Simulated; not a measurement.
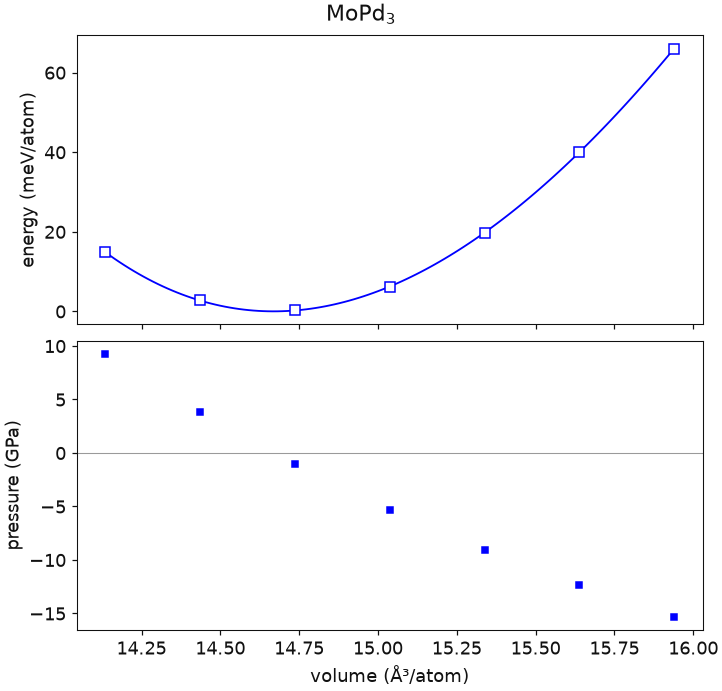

The figure shows the energy and pressure against volume for MoPd₃, space group R-3m (No. 166).

Cell as given: a = 9.203 Å, b = 9.203 Å, c = 9.203 Å, α = 17.30°, β = 17.30°, γ = 17.30°; 4 atoms.

How it was computed, with an electronic-structure code: all-electron LAPW DFT, no spin polarisation; energies at scaled volumes of the given cell, shape and fractions fixed, counted from the fit's minimum, third-order Birch-Murnaghan fit. Level: PBEsol.

| setting | value |
| --- | --- |
| k mesh | 11×11×11 |
| occupations | Fermi–Dirac |
| smearing width | 0.05 eV |
| potentials | all electron LAPW, scalar relativistic |
| program settings | basis error eV/atom 0.001 |

> What equilibrium volume and bulk modulus follow from the curve?

A third-order Birch–Murnaghan fit gives V0 = 14.67 Å³/atom, B0 = 227 GPa and B′ = 5.0.

> How does the pressure vary with volume?

It falls from 9.26 GPa at volume 14.13 Å³/atom to −15.31 GPa at 15.94 Å³/atom, and changes sign near 14.67 Å³/atom.

Limits of the calculation: shape and atomic fractions are frozen while scaling, which makes layered, chain and framework solids too stiff.

The PBEsol equation of state behind this (4 atoms in its input) took 26 min of wall time on 2 threads of AMD EPYC (Zen 3). The host was shared, so the time is rough. The program was a development build.
